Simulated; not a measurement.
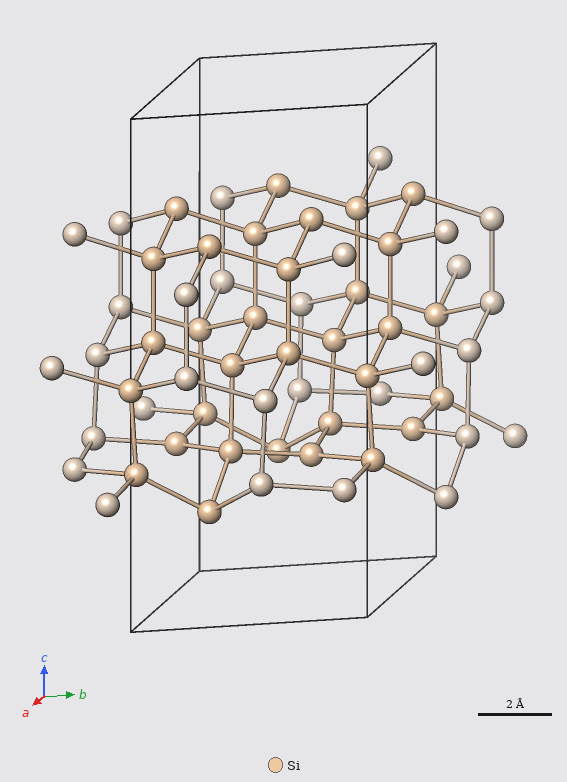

**Figure 1.** The structure (ball-and-stick view of the cell of the calculation, with the vacuum cut short, seen slightly off an axis; neighbours outside the cell are drawn fainter). Near neighbours in the crystal (not all of them lie inside the picture): Si has 3 Si at 2.33 to 2.39 Å; Si has 4 Si at 2.33 to 2.41 Å.

Single-point calculation, with input and output: Si

- system: Si (slab, 18 atoms in the cell)
- method: DFT PBE, scalar-relativistic, plane waves, PAW, no spin polarisation

The structure derives from an entry of the Crystallography Open Database. It belongs to a series of runs on one base structure; here: the substrate alone at its places in the stack. Figures and captions count atoms from 1; the log counts them from 0 in places.

**Output**
```
Engine: dft, x86_64-unknown-linux-gnu
Pseudopotentials: kind: paw
Pseudopotential: Si, paw, valence charge 4, recommended cutoff 420 eV (normal), Si.paw
Functional definition: PBE
  parameter kappa = 0.804
  parameter beta = 0.06672455060314922
  exchange = pbe_x(kappa = kappa, mu = beta*pi^2/3)
  correlation = pbe_c(beta = beta)
Crystal: 18 atoms, lattice volume = 1120.349 Å³
Basis set: ecut = 420 eV, 21925 PW (Γ), exchange–correlation on 90×90×400 points (8 copies of the dense FFT grid, shifted against one another)
Bands: 54, of which v1, the nominal top of the filled ones, is band 36 counted from 1 (35 counted from 0)
Symmetry: 1 space group operations
Space group: P1 (ITA 1), of the structure as read, at distance tolerance 1.0e-4 Å
k-points: 20 of 36 (time reversal used)
Non-local potential: Si, projectors of the file, l = 0: 2, l = 1: 2, l = 2: 2
PAW form: soft (Blöchl's): semilocal exchange-correlation on the pseudo side does not see the compensation charge
PAW one-centre angular grid: Si, 110 points (default); XC on 64 Gauss nodes
Initial density: superposition of atomic densities (neutral atoms: chi_scale 0, normalization atom), corrected by the library's trained network
Initial wavefunctions: pseudopotential atomic-orbital guess
Functional: x = pbe(κ = 0.804, μ = 0.2195149727645171), c = pbe(β = 0.06672455060314922)
SCF iter   1: F=—  HF=-11437.324102 eV  |F-HF|=—  |Δ(HF+E_count)|=         —  Δρ=2.59e-3  dr2=8.16e-1  ethr=1.77e-3  p=-0.098 e·Å  D=-1.59e-2 V/Å  ΔV_dip=0.46 eV  dr2_dipole=3.28e-1  V_vac-E_F(+/−)=5.05/4.59 eV  ⟨swp⟩=11.0  Hψ=7088  notcnv=0  defer=15
efield: sawtooth ramp at fractional position 0.8633 (placed from the atoms, in the widest stretch of the axis that holds none; the zero of the levels goes with the place), width 0.0400; the density the first Hamiltonian is built on has a dipole p = -0.098 e·Å; the dipole correction subtracts the counter field D = -1.59e-2 V/Å, which shifts the + side's vacuum level by +0.46 eV against the − side's; the planar-averaged density in the ramp window peaks in size at 5.3e-7 e/Å³
preconditioner: auto → LDOS  [metal: Δε(μ)=0.023 eV  Ē_g=7.258 eV  σ=0.100 eV  W_gap=0.13  n_scr=92 (ndim 8)  ℏωp=9.4 eV  f_vac=0.599  D(μ)=12.93/eV (n_scr^D=66)  β→1.0]
SCF iter   2: F=—  HF=-11437.292458 eV  |F-HF|=—  |Δ(HF+E_count)|=   3.16e-2  Δρ=1.14e-3  dr2=6.99e-2  ethr=1.13e-3  p=-0.064 e·Å  D=-1.04e-2 V/Å  ΔV_dip=0.30 eV  dr2_dipole=8.47e-3  V_vac-E_F(+/−)=4.97/4.67 eV  ⟨swp⟩=1.1  Hψ=1263  notcnv=0  defer=51
SCF iter   3: F=—  HF=-11437.288256 eV  |F-HF|=—  |Δ(HF+E_count)|=   4.20e-3  Δρ=5.34e-4  dr2=1.31e-2  ethr=9.71e-5  p=-0.058 e·Å  D=-9.36e-3 V/Å  ΔV_dip=0.27 eV  dr2_dipole=3.33e-4  V_vac-E_F(+/−)=4.94/4.67 eV  ⟨swp⟩=2.2  Hψ=1448  notcnv=0  defer=63
SCF iter   4: F=—  HF=-11437.286583 eV  |F-HF|=—  |Δ(HF+E_count)|=   1.67e-3  Δρ=2.96e-4  dr2=6.41e-3  ethr=1.82e-5  p=-0.053 e·Å  D=-8.63e-3 V/Å  ΔV_dip=0.25 eV  dr2_dipole=5.25e-4  V_vac-E_F(+/−)=4.91/4.67 eV  ⟨swp⟩=2.2  Hψ=1388  notcnv=0  defer=63
SCF iter   5: F=—  HF=-11437.286072 eV  |F-HF|=—  |Δ(HF+E_count)|=   5.11e-4  Δρ=1.41e-4  dr2=1.40e-3  ethr=8.90e-6  p=-0.048 e·Å  D=-7.73e-3 V/Å  ΔV_dip=0.22 eV  dr2_dipole=2.22e-4  V_vac-E_F(+/−)=4.89/4.66 eV  ⟨swp⟩=2.7  Hψ=1570  notcnv=0  defer=63
SCF iter   6: F=—  HF=-11437.285914 eV  |F-HF|=—  |Δ(HF+E_count)|=   1.58e-4  Δρ=5.17e-5  dr2=1.11e-4  ethr=1.94e-6  p=-0.045 e·Å  D=-7.23e-3 V/Å  ΔV_dip=0.21 eV  dr2_dipole=1.36e-5  V_vac-E_F(+/−)=4.87/4.66 eV  ⟨swp⟩=2.9  Hψ=1613  notcnv=0  defer=63
SCF iter   7: F=—  HF=-11437.285916 eV  |F-HF|=—  |Δ(HF+E_count)|=   2.31e-6  Δρ=1.76e-5  dr2=1.13e-5  ethr=1.54e-7  p=-0.044 e·Å  D=-7.09e-3 V/Å  ΔV_dip=0.20 eV  dr2_dipole=2.27e-7  V_vac-E_F(+/−)=4.87/4.66 eV  ⟨swp⟩=2.0  Hψ=1364  notcnv=0  defer=63
SCF iter   8: F=—  HF=-11437.285964 eV  |F-HF|=—  |Δ(HF+E_count)|=   4.80e-5  Δρ=4.84e-6  dr2=1.70e-6  ethr=1.56e-8  p=-0.044 e·Å  D=-7.09e-3 V/Å  ΔV_dip=0.20 eV  dr2_dipole=4.10e-7  V_vac-E_F(+/−)=4.87/4.66 eV  ⟨swp⟩=2.4  Hψ=1854  notcnv=0  defer=43
SCF iter   9: F=-11437.285964 eV  HF=-11437.285964 eV  |F-HF|=3.34e-8  |Δ(HF+E_count)|=   2.40e-7  Δρ=1.76e-6  dr2=9.00e-8  ethr=1.39e-10  p=-0.044 e·Å  D=-7.10e-3 V/Å  ΔV_dip=0.20 eV  dr2_dipole=9.05e-10  V_vac-E_F(+/−)=4.87/4.66 eV  ⟨swp⟩=23.2  Hψ=11622  notcnv=0
SCF 1 converged in 9 iterations: F = -11437.285964 eV  dr2 = 9.00e-8
  greatest PAW one-centre occupation: 0.688 electrons in one spin orbital (limit 2), on the Si atom at site 2 (counted from 0), in its partial waves of l = 0
```

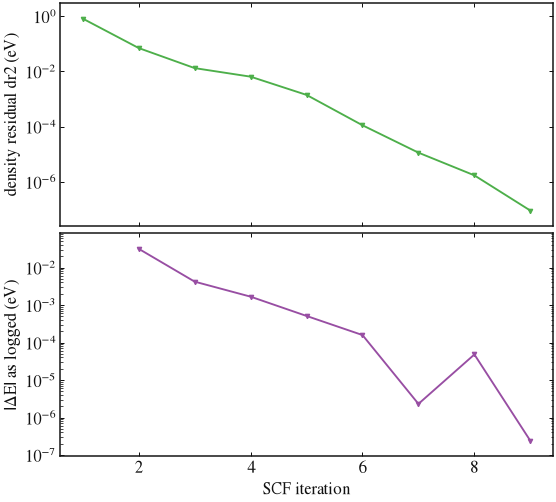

**Figure 2.** Convergence of the self-consistent field: density residual dr2 and size of the energy change against the SCF iteration. The residual falls at every step.

```
WARN: The input density's exchange-correlation potential varies sharply where the density is thin. Do not read a vacuum level from v_tot or v_xc, or from such a field of the output density. On a cell that repeats whose density bears no net charge and no dipole along the vacuum's axis use v_es (v_loc + v_h of the components); under efield.dipole_correction with no amplitude use v_es + v_field, which holds any external_charges[].barrier, or the levels of the report's work_function block, which leave it out; under a non-zero efield.amplitude the vacuum is tilted and has no level; on a cell that repeats and bears such a dipole with no correction it is tilted too, and efield.dipole_correction with no amplitude gives each side of its ramp a level where efield: is served; in a cell that repeats whose density bears a net charge (total_charge, or a fill off its count) it is curved and has none; of a slab under crystal.periodic whose density bears no net charge use v_es, which has a level on each side, short of where the two are joined; of another it falls or rises all the way out and has none; of a slab beside external_charges read slab_vacuum_level instead, which it has where they leave it neutral. The grid or the basis barely resolves most such structure, and the values can differ between equally converged runs; as a rule a tighter scf.convergence.dr2_threshold does not remove it. Where the density itself ripples (under the LDA too) a higher basis.ecutwfc lessens it. The files hold the spikes' plane waves up to the density's cutoff. Files: v_tot and the like, and their columns of v_z.tsv (output.write_potential); v_xc and the like, and their columns of v_comp_z.tsv (output.write_potential_components); where files of the output density stand in their place, no point of their own thin density is over the threshold below, and this is of outcome.potential() and, of a run that writes arrays (npy), the arrays of these names. Measured: with its Gaussian average of σ = 0.25 Å subtracted twice, the exchange-correlation potential is over 0.1 eV at 24 of the grid points where the equally averaged density (valence and model cores) is under 1e-3 e/Å³, and 0.134 eV at the most among them, at an averaged density of 5.6e-7 e/Å³. See output.write_potential in the manual, Limitations
SCF converged after 9 iterations
Free energy (F): -11437.285964 eV
Harris-Foulkes:  -11437.285964 eV  (|F-HF|=3.34e-8)
Internal energy: -11437.223174 eV  (E = F + TS)
E sigma→0 (E₀):  -11437.254569 eV
Entropy (-TS):   -0.062791 eV (-3.488 meV/atom)
Fermi energy:    -1.203884 eV
Dipole field:    D = -0.007081 V/Å  (p = -0.043843 e·Å, saw-weighted, corrected)
Work function:   Φ+ = 4.8669 eV   Φ− = 4.6627 eV
Levels:          The Fermi level and band energies are counted from a zero that moves with the ramp; work functions are not
--- Per-component energies (eV) ---
  E_band       = -433.242249
  E_kinetic    = 706.257305
  E_local      = -27334.554843  (includes V_loc(G=0)·N_el)
  E_nonlocal   = 466.224750
  E_hartree    = 13298.540680
  E_xc         = -983.158356
  E_vxc        = -827.082051  (∫ρ·V_xc dr)
  E_paw        = -9226.581010  (= ΣΔE_a)
  E_vpaw       = -41.287633  (= ΣTr[D̂ρ^β])
  E_aug_tail   = 0.000118  (compensation charges beyond the density's cutoff)
  E_efield     = 0.000155  (sawtooth field / dipole correction)
  E_vefield    = 0.109058  (∫n·V_field dr)
  E_ewald      = 11636.048028
  E_smearing   = -0.062791  (= −TS)
  E_closure    = 0.000000  (closes the sum)
  Σ components = -11437.285964   (vs F -11437.285964, Δ=0.00e0)
--- Forces (eV/Å), atoms counted from 1 ---
  atom   1  Si    -0.00493391    -0.00250757    -0.14770275
  atom   2  Si    -0.00508931    -0.00249223    -0.15218471
  atom   3  Si    -0.00290620    -0.00211149     0.17698313
  atom   4  Si     0.02580195     0.03058975    -0.04739427
  atom   5  Si     0.02060248    -0.02978298    -0.04752446
  atom   6  Si    -0.03241300     0.00677007    -0.04813776
  atom   7  Si    -0.04738771    -0.09262315     0.12237600
  atom   8  Si    -0.05933288     0.08726907     0.12126654
  atom   9  Si     0.10574373     0.00505877     0.12010230
  atom  10  Si     0.05140947    -0.08548852     0.00363695
  atom  11  Si     0.04941010     0.08600427     0.00298264
  atom  12  Si    -0.10016944    -0.00075772     0.00256658
  atom  13  Si    -0.04881882     0.02038445     0.75256897
  atom  14  Si     0.00742851    -0.05040531     0.75509392
  atom  15  Si     0.04308996     0.03142003     0.75666296
  atom  16  Si     0.00223401     0.00103826    -0.82993006
  atom  17  Si     0.00075450    -0.00060446    -0.78610903
  atom  18  Si    -0.00542297    -0.00176061    -0.75531775
  max |Σ_I F_I| component: 6.08e-5 eV/Å
--- Stress (GPa, compression-positive) ---
       -0.422017       0.000512       0.000016
        0.000512      -0.419833       0.000247
        0.000016       0.000247      -0.256459
  P = ⅓ Tr σ = -0.3661 GPa (-3.661 kbar)
--- Band table (eV; the first three rows and the last of 20) ---
  k-point 0: bands = ["-12.9083", "-11.9893", "-11.0599", "-10.0319", "-10.0317", "-9.7216", "-9.7204", "-9.0190", "-8.8380", "-8.2673", "-8.2185", "-8.0349", "-8.0346", "-7.8192", "-7.8185", "-6.9680", "-5.5206", "-5.5200", "-5.3812", "-5.3403", "-4.8960", "-4.8959", "-4.7331", "-3.6565", "-3.6551", "-3.4404", "-3.4377", "-2.4025", "-2.3842", "-2.3840", "-1.8554", "-1.8536", "-1.6942", "-1.6237", "-1.2714", "-1.2711", "-1.1494", "-0.9081", "-0.4413", "0.4140", "0.9404", "0.9434", "1.2089", "1.5017", "1.5045", "1.5760", "1.8215", "1.8232", "2.0233", "2.0262", "2.2705", "2.4949", "2.4954", "2.9871"]
  k-point 1: bands = ["-12.8025", "-11.8849", "-10.9538", "-10.5353", "-10.3266", "-9.8308", "-9.7969", "-8.9448", "-8.8781", "-8.4827", "-8.3888", "-7.9228", "-7.8231", "-7.6299", "-7.2702", "-6.9172", "-5.3507", "-5.3040", "-5.1083", "-4.9854", "-4.6630", "-4.6386", "-4.5053", "-4.0177", "-3.8451", "-3.4505", "-3.3238", "-3.1348", "-2.7758", "-2.4437", "-2.3332", "-2.1104", "-1.8900", "-1.4969", "-1.4497", "-1.4239", "-1.2023", "-1.0414", "-0.2988", "0.7947", "0.9370", "1.1419", "1.5096", "1.5468", "1.7602", "1.8303", "1.8880", "2.0465", "2.1592", "2.2508", "2.3497", "2.4346", "2.6219", "2.6978"]
  k-point 2: bands = ["-12.4889", "-11.5778", "-11.2948", "-10.6399", "-10.6111", "-10.4340", "-10.0155", "-9.4726", "-9.1368", "-8.3318", "-7.9667", "-7.8792", "-7.5411", "-7.0977", "-6.8303", "-6.3041", "-5.1804", "-4.8404", "-4.6594", "-4.5618", "-4.3398", "-4.2616", "-4.2365", "-4.0916", "-3.9106", "-3.8328", "-3.5318", "-3.4521", "-3.2649", "-3.1638", "-2.9654", "-2.5138", "-2.1653", "-1.9747", "-1.3272", "-1.2086", "-1.1467", "-1.0964", "-0.4166", "0.3965", "1.0099", "1.0759", "1.2680", "1.3807", "1.5737", "1.6831", "1.9045", "1.9721", "2.1602", "2.2805", "2.4380", "2.4637", "2.4886", "2.6845"]
  k-point 19: bands = ["-12.0228", "-11.9313", "-11.0834", "-11.0695", "-10.7085", "-10.1589", "-10.1078", "-10.0979", "-9.2292", "-8.3153", "-7.9525", "-7.5418", "-7.2895", "-7.0940", "-6.0602", "-6.0004", "-5.2155", "-5.1796", "-4.8906", "-4.7085", "-4.2994", "-4.1536", "-4.0032", "-3.9761", "-3.8717", "-3.5331", "-3.4420", "-3.4088", "-3.1779", "-3.1555", "-3.0262", "-2.9671", "-2.5582", "-2.0383", "-1.4108", "-1.1384", "-1.1123", "-0.9867", "-0.5205", "-0.3780", "0.4021", "0.9364", "1.1057", "1.1755", "1.4173", "1.8184", "1.8551", "2.1045", "2.1937", "2.2492", "2.4422", "2.4700", "2.5793", "2.8339"]
```

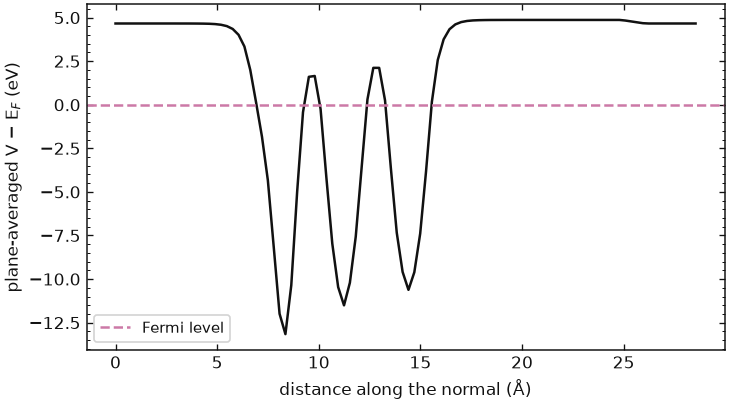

**Figure 3.** Plane average of the electrostatic potential energy of an electron across the cell, from the Fermi level. The vacuum level lies 4.87 eV above the Fermi level on the upper side and 4.66 eV on the lower.

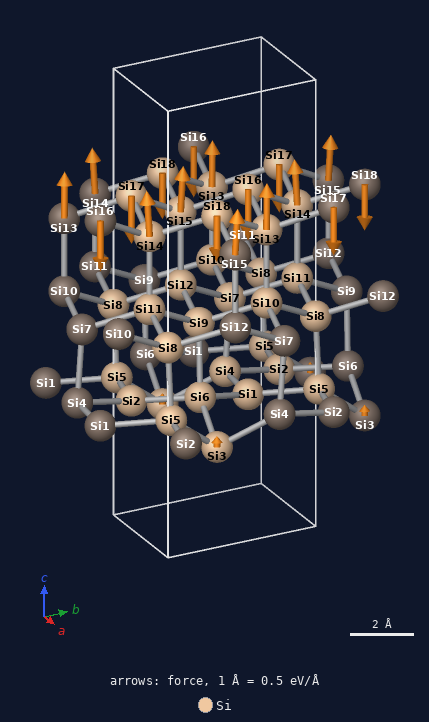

**Figure 4.** Forces on the atoms as orange arrows (ball-and-stick view of the cell of the calculation, with the vacuum cut short, seen slightly off an axis; neighbours outside the cell are drawn fainter; atoms are numbered from 1 in the order of the input). The largest act on Si16 (0.83 eV/Å); Si17 (0.79 eV/Å); Si14, Si15, Si18 (0.76 eV/Å); Si13 (0.75 eV/Å). The geometry is not a stationary point of this energy.

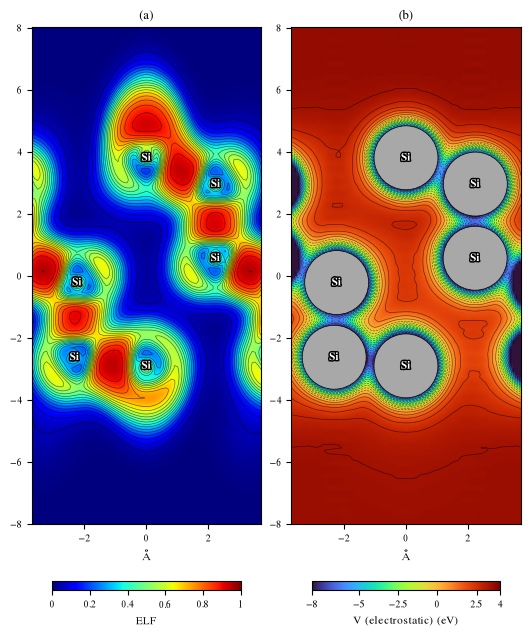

**Figure 5.** (a) ELF; (b) electrostatic potential (local pseudopotential plus Hartree) felt by an electron on the (010) plane of the calculation cell, a cut from vacuum to vacuum. Grey discs, where drawn, cover atomic cores. Atoms in the plane: Si. Si–Si (2.34 Å): the ELF peaks at about 0.95 between the atoms (a shared electron pair). The fields are those of the smooth PAW valence density.

The run was set up as follows.

**Input**
```yaml
crystal:
  lattice:
    - [6.6990634827, 0.0, 0.0]
    - [-3.3495317414, 5.8015591576, 0.0]
    - [0.0, 0.0, 28.8266625964]
  atoms:
    - { symbol: Si, position: [0.6652961782, 0.6660778776, 0.2826444946] }
    - { symbol: Si, position: [0.3319724661, -0.0005405065, 0.2829510542] }
    - { symbol: Si, position: [-0.0013685857, 0.3327851117, 0.2509998691] }
    - { symbol: Si, position: [0.307753055, 0.6418737793, 0.2923036275] }
    - { symbol: Si, position: [-0.0015280443, 0.0235554969, 0.2923088805] }
    - { symbol: Si, position: [0.6895075412, 0.3328041326, 0.2923312478] }
    - { symbol: Si, position: [0.3316180569, 0.6658240627, 0.3758308545] }
    - { symbol: Si, position: [-0.0008386638, 0.0002412867, 0.3758407925] }
    - { symbol: Si, position: [0.666100071, 0.3328034478, 0.3758593774] }
    - { symbol: Si, position: [-0.0011876517, 0.6672077739, 0.4030540895] }
    - { symbol: Si, position: [0.6647072397, -0.0014471354, 0.4030281448] }
    - { symbol: Si, position: [0.333357583, 0.3331090053, 0.4030076231] }
    - { symbol: Si, position: [-0.0001531107, 0.6673580276, 0.4860132623] }
    - { symbol: Si, position: [0.6646283444, -0.0005835455, 0.4859788081] }
    - { symbol: Si, position: [0.3325858263, 0.3321417599, 0.4859390655] }
    - { symbol: Si, position: [0.6655750613, 0.6662499867, 0.5153762287] }
    - { symbol: Si, position: [0.332378687, -0.0002814193, 0.5155887588] }
    - { symbol: Si, position: [-0.0008619716, 0.3329618744, 0.5134270269] }
basis:
  ecutwfc: 420
kpoints:
  mp_grid: { grid: [6, 6, 1] }
hamiltonian:
  xc: pbe
scf:
  occupations: { method: gaussian, width: 0.1 }
output:
  forces: true
  stress: true
  eigenvalues: true
  write_density: true
  write_potential: true
  elf: true
  volumetric_format: npy
efield:
  axis: 3
  dipole_correction: true
  ramp_width: 0.04
```

Command:
```bash
dft run input.yaml --threads 8 --pin off --max-ram 20480MiB --backend cpu --events-out ev --progress --plain --runs-dir out
```

**Results in brief**

- outcome: converged
- electrons treated: 72
- free energy: −11437.2860 eV
- work function, top face: 4.87 eV
- work function, bottom face: 4.66 eV
- Fermi energy: −1.204 eV
- gap on the k-point mesh: none (metallic)
- work function (upper face): 4.87 eV
- largest force (length of the vector): 0.830 eV/Å
- hardware: 8 threads of Intel Xeon (Sapphire Rapids), 32 GiB of memory available, shared host
- wall time: 17 s (CPU time 2.2 min)
- peak memory: 2.9 GiB

Warnings of the run: the exchange-correlation potential is rough where the density is thin.
